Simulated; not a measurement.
## Geometry relaxation, with input and output: Si2H8S (part 1 of 2)

Si2H8S, SMILES S.[SiH3][SiH3], computed with RKS PBE0-D4/def2-TZVP.

Figures and captions count atoms from 1; the log counts them from 0 in places.

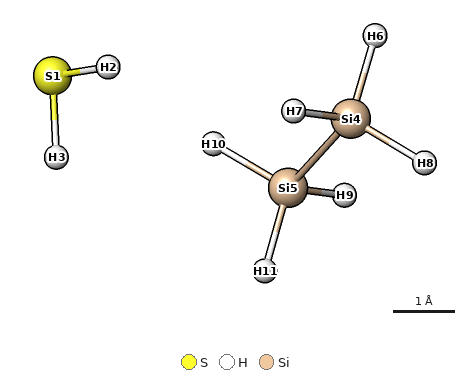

*The starting structure (ball-and-stick view, seen at a tilt; atoms are numbered from 1 in the order of the input).*

Bond lengths as drawn: H–S 1.36 Å, H–Si 1.51 Å and Si–Si 2.35 Å.

Input
```yaml
crystal:
  periodic: [false, false, false]
  atoms:
    - {symbol: S, position_ang: [0.489730, -0.242445, -3.448651]}
    - {symbol: H, position_ang: [1.252472, 0.295913, -2.457300]}
    - {symbol: H, position_ang: [-0.531844, 0.614666, -3.174497]}
    - {symbol: Si, position_ang: [0.864108, 0.184417, 1.656255]}
    - {symbol: Si, position_ang: [-1.174150, -0.362136, 0.615719]}
    - {symbol: H, position_ang: [1.730458, -1.038071, 1.800974]}
    - {symbol: H, position_ang: [1.607191, 1.196690, 0.821983]}
    - {symbol: H, position_ang: [0.627711, 0.773674, 3.021422]}
    - {symbol: H, position_ang: [-1.920471, -1.380403, 1.435804]}
    - {symbol: H, position_ang: [-0.916360, -0.914144, -0.760616]}
    - {symbol: H, position_ang: [-2.028846, 0.871839, 0.488908]}
basis:
  gaussian: {orbitals: def2-TZVP}
hamiltonian: {xc: pbe0, dispersion: d4}
relax: {f_tol: 0.005, max_steps: 200}
```

Command:
```bash
dft run in.yaml --threads 4 --pin off --events-out ev --progress --plain --max-ram 9574MiB
```

Output
```
Functional definition: PBE0
  name "PBE0"
  cite "Adamo & Barone, J. Chem. Phys. 110, 6158 (1999) doi:10.1063/1.478522"
  cite "Perdew, Burke & Ernzerhof, Phys. Rev. Lett. 77, 3865 (1996) doi:10.1103/PhysRevLett.77.3865"
  parent pbe
  parameter a = 0.25
  parameter kappa = 0.804
  parameter beta = 0.06672455060314922
  exchange = (1 - a)*pbe_x(kappa = kappa, mu = beta*pi^2/3) + a*exact_x
  correlation = pbe_c(beta = beta)
1159 factors; their error is unknown
mean field evaluation 1: about -26709.8190 eV, gradient 1.5e1 eV
mean field evaluation 2: about -26710.2844 eV, gradient 1.1e1 eV
mean field evaluation 4: about -26710.5581 eV, gradient 4.2e-1 eV
mean field evaluation 8: about -26710.6488 eV, gradient 9.6e-3 eV
mean field -26710.64882385 eV, -981.5982391483 hartree, gradient 1.3e-5 eV, S^2 0.000000; 0 other end points of the search recorded, 0 dependent functions left out
the calculation of the forces begins
reference -26710.64886265 eV, -981.5982405743 hartree; 26, 26 occupied and 133, 133 virtual orbitals, 1159 factors
relax step   1: F+E_penalty+E_count = -26710.80705586 eV  Δ(F+E_penalty+E_count) = +0.000e0 eV  max|allowed force component| = 5.685e-1 eV/Å  Δτ_max = 0.0000 Å  (24 SCF iters, accepted)
these checks for a lower state are left out or cut short: starts, cluster_reference, orbital_swaps, neighbouring_geometries, increment
1159 factors; their error is unknown
mean field evaluation 16: about -26710.5932 eV, gradient 9.8e-3 eV
mean field -26710.68369526 eV, -981.5995206490 hartree, gradient 2.6e-5 eV, S^2 0.000000; 0 other end points of the search recorded, 0 dependent functions left out
[... from here on the field's lines of each further geometry are left out, up to the last ...]
relax step   2: F+E_penalty+E_count = -26710.83720198 eV  Δ(F+E_penalty+E_count) = -3.015e-2 eV  max|allowed force component| = 2.148e-1 eV/Å  Δτ_max = 0.1143 Å  (26 SCF iters, accepted)
relax step   3: F+E_penalty+E_count = -26710.83977550 eV  Δ(F+E_penalty+E_count) = -2.574e-3 eV  max|allowed force component| = 6.204e-2 eV/Å  Δτ_max = 0.0334 Å  (26 SCF iters, accepted)
relax step   4: F+E_penalty+E_count = -26710.84132337 eV  Δ(F+E_penalty+E_count) = -1.548e-3 eV  max|allowed force component| = 9.584e-2 eV/Å  Δτ_max = 0.0674 Å  (26 SCF iters, accepted)
relax step   5: F+E_penalty+E_count = -26710.84283654 eV  Δ(F+E_penalty+E_count) = -1.513e-3 eV  max|allowed force component| = 2.377e-2 eV/Å  Δτ_max = 0.0244 Å  (27 SCF iters, accepted)
relax step   6: F+E_penalty+E_count = -26710.84423794 eV  Δ(F+E_penalty+E_count) = -1.401e-3 eV  max|allowed force component| = 6.094e-2 eV/Å  Δτ_max = 0.0514 Å  (26 SCF iters, accepted)
relax step   7: F+E_penalty+E_count = -26710.84593846 eV  Δ(F+E_penalty+E_count) = -1.701e-3 eV  max|allowed force component| = 2.632e-1 eV/Å  Δτ_max = 0.1544 Å  (26 SCF iters, accepted)
relax step   8: F+E_penalty+E_count = -26710.84476957 eV  Δ(F+E_penalty+E_count) = +1.169e-3 eV  max|allowed force component| = 4.879e-1 eV/Å  Δτ_max = 0.1954 Å  (27 SCF iters, rejected (line search))
relax step   9: F+E_penalty+E_count = -26710.85399926 eV  Δ(F+E_penalty+E_count) = -8.061e-3 eV  max|allowed force component| = 7.958e-2 eV/Å  Δτ_max = 0.0954 Å  (26 SCF iters, accepted)
relax step  10: F+E_penalty+E_count = -26710.85699343 eV  Δ(F+E_penalty+E_count) = -2.994e-3 eV  max|allowed force component| = 8.969e-2 eV/Å  Δτ_max = 0.0977 Å  (26 SCF iters, accepted)
relax step  11: F+E_penalty+E_count = -26710.86408229 eV  Δ(F+E_penalty+E_count) = -7.089e-3 eV  max|allowed force component| = 1.607e-1 eV/Å  Δτ_max = 0.1426 Å  (26 SCF iters, accepted)
relax step  12: F+E_penalty+E_count = -26710.86223211 eV  Δ(F+E_penalty+E_count) = +1.850e-3 eV  max|allowed force component| = 3.286e-1 eV/Å  Δτ_max = 0.1899 Å  (26 SCF iters, rejected (line search))
relax step  13: F+E_penalty+E_count = -26710.87023290 eV  Δ(F+E_penalty+E_count) = -6.151e-3 eV  max|allowed force component| = 2.674e-2 eV/Å  Δτ_max = 0.0949 Å  (26 SCF iters, accepted)
relax step  14: F+E_penalty+E_count = -26710.87255764 eV  Δ(F+E_penalty+E_count) = -2.325e-3 eV  max|allowed force component| = 1.848e-1 eV/Å  Δτ_max = 0.0950 Å  (26 SCF iters, accepted)
relax step  15: F+E_penalty+E_count = -26710.87401286 eV  Δ(F+E_penalty+E_count) = -1.455e-3 eV  max|allowed force component| = 2.103e-1 eV/Å  Δτ_max = 0.0434 Å  (26 SCF iters, accepted)
relax step  16: F+E_penalty+E_count = -26710.87514897 eV  Δ(F+E_penalty+E_count) = -1.136e-3 eV  max|allowed force component| = 3.371e-1 eV/Å  Δτ_max = 0.0936 Å  (26 SCF iters, accepted)
relax step  17: F+E_penalty+E_count = -26710.88169815 eV  Δ(F+E_penalty+E_count) = -6.549e-3 eV  max|allowed force component| = 2.023e-2 eV/Å  Δτ_max = 0.0840 Å  (27 SCF iters, accepted)
relax step  18: F+E_penalty+E_count = -26710.88186455 eV  Δ(F+E_penalty+E_count) = -1.664e-4 eV  max|allowed force component| = 1.726e-2 eV/Å  Δτ_max = 0.0073 Å  (21 SCF iters, accepted)
relax step  19: F+E_penalty+E_count = -26710.88218397 eV  Δ(F+E_penalty+E_count) = -3.194e-4 eV  max|allowed force component| = 3.424e-1 eV/Å  Δτ_max = 0.1960 Å  (26 SCF iters, accepted)
relax step  20: F+E_penalty+E_count = -26710.88408216 eV  Δ(F+E_penalty+E_count) = -1.898e-3 eV  max|allowed force component| = 1.385e-1 eV/Å  Δτ_max = 0.0665 Å  (27 SCF iters, accepted)
relax step  21: F+E_penalty+E_count = -26710.88825891 eV  Δ(F+E_penalty+E_count) = -4.177e-3 eV  max|allowed force component| = 9.238e-3 eV/Å  Δτ_max = 0.0915 Å  (27 SCF iters, accepted)
relax step  22: F+E_penalty+E_count = -26710.88880765 eV  Δ(F+E_penalty+E_count) = -5.487e-4 eV  max|allowed force component| = 1.793e-2 eV/Å  Δτ_max = 0.0385 Å  (26 SCF iters, accepted)
relax step  23: F+E_penalty+E_count = -26710.88075890 eV  Δ(F+E_penalty+E_count) = +8.049e-3 eV  max|allowed force component| = 5.243e-1 eV/Å  Δτ_max = 0.1987 Å  (27 SCF iters, rejected (line search))
relax step  24: F+E_penalty+E_count = -26710.88905599 eV  Δ(F+E_penalty+E_count) = -2.483e-4 eV  max|allowed force component| = 1.767e-2 eV/Å  Δτ_max = 0.0120 Å  (26 SCF iters, accepted)
relax step  25: F+E_penalty+E_count = -26710.89084304 eV  Δ(F+E_penalty+E_count) = -1.787e-3 eV  max|allowed force component| = 5.273e-2 eV/Å  Δτ_max = 0.0968 Å  (25 SCF iters, accepted)
relax step  26: F+E_penalty+E_count = -26710.89041826 eV  Δ(F+E_penalty+E_count) = +4.248e-4 eV  max|allowed force component| = 2.207e-1 eV/Å  Δτ_max = 0.1040 Å  (25 SCF iters, rejected (line search))
relax step  27: F+E_penalty+E_count = -26710.89199124 eV  Δ(F+E_penalty+E_count) = -1.148e-3 eV  max|allowed force component| = 6.213e-2 eV/Å  Δτ_max = 0.0505 Å  (26 SCF iters, accepted)
relax step  28: F+E_penalty+E_count = -26710.89341949 eV  Δ(F+E_penalty+E_count) = -1.428e-3 eV  max|allowed force component| = 8.976e-2 eV/Å  Δτ_max = 0.0735 Å  (25 SCF iters, accepted)
relax step  29: F+E_penalty+E_count = -26710.89405415 eV  Δ(F+E_penalty+E_count) = -6.347e-4 eV  max|allowed force component| = 1.770e-1 eV/Å  Δτ_max = 0.1097 Å  (24 SCF iters, accepted)
relax step  30: F+E_penalty+E_count = -26710.89538400 eV  Δ(F+E_penalty+E_count) = -1.330e-3 eV  max|allowed force component| = 1.113e-1 eV/Å  Δτ_max = 0.0251 Å  (26 SCF iters, accepted)
relax step  31: F+E_penalty+E_count = -26710.89718246 eV  Δ(F+E_penalty+E_count) = -1.798e-3 eV  max|allowed force component| = 5.084e-3 eV/Å  Δτ_max = 0.0376 Å  (27 SCF iters, accepted)
relax step  32: F+E_penalty+E_count = -26710.89745185 eV  Δ(F+E_penalty+E_count) = -2.694e-4 eV  max|allowed force component| = 2.251e-2 eV/Å  Δτ_max = 0.0252 Å  (26 SCF iters, accepted)
relax step  33: F+E_penalty+E_count = -26710.89776714 eV  Δ(F+E_penalty+E_count) = -3.153e-4 eV  max|allowed force component| = 2.334e-2 eV/Å  Δτ_max = 0.0682 Å  (26 SCF iters, accepted)
relax step  34: F+E_penalty+E_count = -26710.89798590 eV  Δ(F+E_penalty+E_count) = -2.188e-4 eV  max|allowed force component| = 1.164e-2 eV/Å  Δτ_max = 0.0148 Å  (28 SCF iters, accepted)
relax step  35: F+E_penalty+E_count = -26710.89807877 eV  Δ(F+E_penalty+E_count) = -9.287e-5 eV  max|allowed force component| = 1.501e-3 eV/Å  Δτ_max = 0.0127 Å  (28 SCF iters, accepted)
relax step  36: F+E_penalty+E_count = -26710.89814585 eV  Δ(F+E_penalty+E_count) = -6.708e-5 eV  max|allowed force component| = 1.253e-2 eV/Å  Δτ_max = 0.0279 Å  (27 SCF iters, accepted)
relax step  37: F+E_penalty+E_count = -26710.89814588 eV  Δ(F+E_penalty+E_count) = -3.216e-8 eV  max|allowed force component| = 1.261e-2 eV/Å  Δτ_max = 0.0150 Å  (28 SCF iters, accepted)
relax step  38: F+E_penalty+E_count = -26710.89817924 eV  Δ(F+E_penalty+E_count) = -3.337e-5 eV  max|allowed force component| = 8.461e-3 eV/Å  Δτ_max = 0.0058 Å  (21 SCF iters, accepted)
relax step  39: F+E_penalty+E_count = -26710.89819919 eV  Δ(F+E_penalty+E_count) = -1.995e-5 eV  max|allowed force component| = 4.453e-3 eV/Å  Δτ_max = 0.0077 Å  (21 SCF iters, accepted)
relax step  40: F+E_penalty+E_count = -26710.89825030 eV  Δ(F+E_penalty+E_count) = -5.111e-5 eV  max|allowed force component| = 2.030e-2 eV/Å  Δτ_max = 0.0391 Å  (27 SCF iters, accepted)
relax step  41: F+E_penalty+E_count = -26710.89828708 eV  Δ(F+E_penalty+E_count) = -3.679e-5 eV  max|allowed force component| = 2.177e-2 eV/Å  Δτ_max = 0.0128 Å  (28 SCF iters, accepted)
relax step  42: F+E_penalty+E_count = -26710.89838241 eV  Δ(F+E_penalty+E_count) = -9.533e-5 eV  max|allowed force component| = 3.539e-2 eV/Å  Δτ_max = 0.0431 Å  (27 SCF iters, accepted)
relax step  43: F+E_penalty+E_count = -26710.89843386 eV  Δ(F+E_penalty+E_count) = -5.145e-5 eV  max|allowed force component| = 3.240e-2 eV/Å  Δτ_max = 0.0120 Å  (28 SCF iters, accepted)
relax step  44: F+E_penalty+E_count = -26710.89853161 eV  Δ(F+E_penalty+E_count) = -9.774e-5 eV  max|allowed force component| = 4.249e-2 eV/Å  Δτ_max = 0.0639 Å  (26 SCF iters, accepted)
relax step  45: F+E_penalty+E_count = -26710.89836879 eV  Δ(F+E_penalty+E_count) = +1.628e-4 eV  max|allowed force component| = 8.889e-2 eV/Å  Δτ_max = 0.0428 Å  (27 SCF iters, rejected (line search))
relax step  46: F+E_penalty+E_count = -26710.89865151 eV  Δ(F+E_penalty+E_count) = -1.199e-4 eV  max|allowed force component| = 1.378e-2 eV/Å  Δτ_max = 0.0137 Å  (28 SCF iters, accepted)
relax step  47: F+E_penalty+E_count = -26710.89869930 eV  Δ(F+E_penalty+E_count) = -4.779e-5 eV  max|allowed force component| = 2.153e-3 eV/Å  Δτ_max = 0.0234 Å  (28 SCF iters, accepted)
relax step  48: F+E_penalty+E_count = -26710.89877323 eV  Δ(F+E_penalty+E_count) = -7.394e-5 eV  max|allowed force component| = 2.643e-2 eV/Å  Δτ_max = 0.0295 Å  (27 SCF iters, accepted)
relax step  49: F+E_penalty+E_count = -26710.89882986 eV  Δ(F+E_penalty+E_count) = -5.663e-5 eV  max|allowed force component| = 3.848e-2 eV/Å  Δτ_max = 0.0254 Å  (27 SCF iters, accepted)
relax step  50: F+E_penalty+E_count = -26710.89889558 eV  Δ(F+E_penalty+E_count) = -6.571e-5 eV  max|allowed force component| = 3.996e-2 eV/Å  Δτ_max = 0.0203 Å  (28 SCF iters, accepted)
relax step  51: F+E_penalty+E_count = -26710.89898234 eV  Δ(F+E_penalty+E_count) = -8.677e-5 eV  max|allowed force component| = 4.711e-2 eV/Å  Δτ_max = 0.0380 Å  (27 SCF iters, accepted)
relax step  52: F+E_penalty+E_count = -26710.89898053 eV  Δ(F+E_penalty+E_count) = +1.815e-6 eV  max|allowed force component| = 5.914e-2 eV/Å  Δτ_max = 0.0354 Å  (27 SCF iters, rejected (line search))
relax step  53: F+E_penalty+E_count = -26710.89909366 eV  Δ(F+E_penalty+E_count) = -1.113e-4 eV  max|allowed force component| = 2.762e-2 eV/Å  Δτ_max = 0.0173 Å  (28 SCF iters, accepted)
relax step  54: F+E_penalty+E_count = -26710.89908130 eV  Δ(F+E_penalty+E_count) = +1.236e-5 eV  max|allowed force component| = 4.526e-2 eV/Å  Δτ_max = 0.0756 Å  (26 SCF iters, rejected (line search))
relax step  55: F+E_penalty+E_count = -26710.89922215 eV  Δ(F+E_penalty+E_count) = -1.285e-4 eV  max|allowed force component| = 1.007e-2 eV/Å  Δτ_max = 0.0372 Å  (27 SCF iters, accepted)
relax step  56: F+E_penalty+E_count = -26710.89906694 eV  Δ(F+E_penalty+E_count) = +1.552e-4 eV  max|allowed force component| = 4.541e-2 eV/Å  Δτ_max = 0.0488 Å  (27 SCF iters, rejected (line search))
relax step  57: F+E_penalty+E_count = -26710.89932164 eV  Δ(F+E_penalty+E_count) = -9.949e-5 eV  max|allowed force component| = 7.740e-3 eV/Å  Δτ_max = 0.0240 Å  (27 SCF iters, accepted)
relax step  58: F+E_penalty+E_count = -26710.89931726 eV  Δ(F+E_penalty+E_count) = +4.380e-6 eV  max|allowed force component| = 1.681e-2 eV/Å  Δτ_max = 0.0238 Å  (27 SCF iters, rejected (line search))
relax step  59: F+E_penalty+E_count = -26710.89935765 eV  Δ(F+E_penalty+E_count) = -3.601e-5 eV  max|allowed force component| = 9.971e-3 eV/Å  Δτ_max = 0.0116 Å  (28 SCF iters, accepted)
relax step  60: F+E_penalty+E_count = -26710.89939662 eV  Δ(F+E_penalty+E_count) = -3.897e-5 eV  max|allowed force component| = 9.332e-3 eV/Å  Δτ_max = 0.0122 Å  (28 SCF iters, accepted)
the calculation of the forces begins
reference -26710.70324412 eV, -981.6002390564 hartree; 26, 26 occupied and 133, 133 virtual orbitals, 1159 factors
relax step  61: F+E_penalty+E_count = -26710.89945725 eV  Δ(F+E_penalty+E_count) = -6.063e-5 eV  max|allowed force component| = 4.627e-3 eV/Å  Δτ_max = 0.0183 Å  (27 SCF iters, accepted)
```

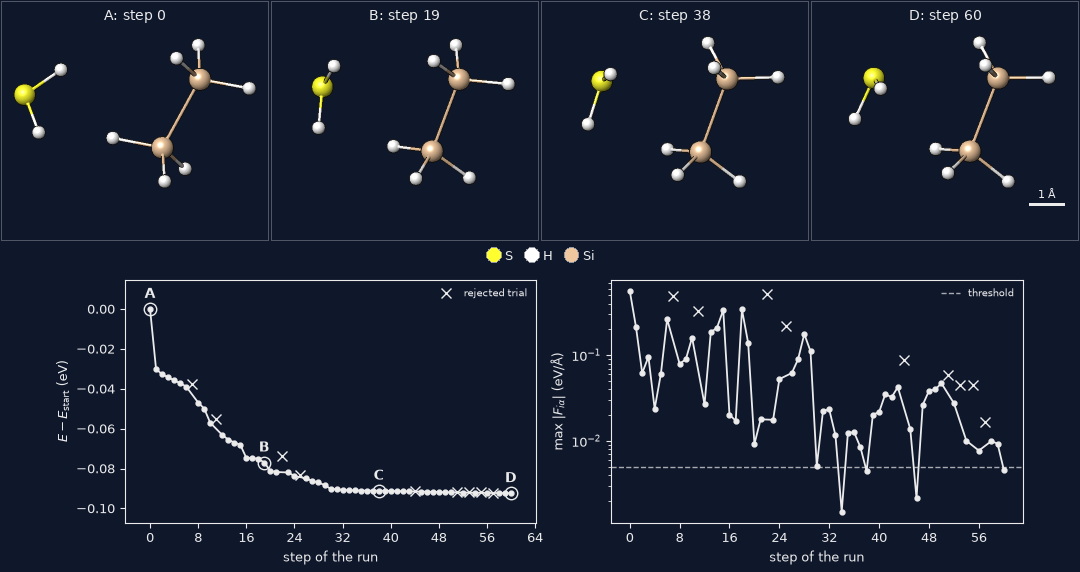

*Frames of the relaxation (ball-and-stick view, seen at a tilt) above the curves, on which the letters mark them (the first geometry is step 0 here and step 1 in the log).*

Time and hardware: the PBE0-D4/def2-TZVP relaxation behind this (11 atoms in its input) took 96 s of wall time on 4 threads of Arm Neoverse V2. The host was shared, and the program was a development build.
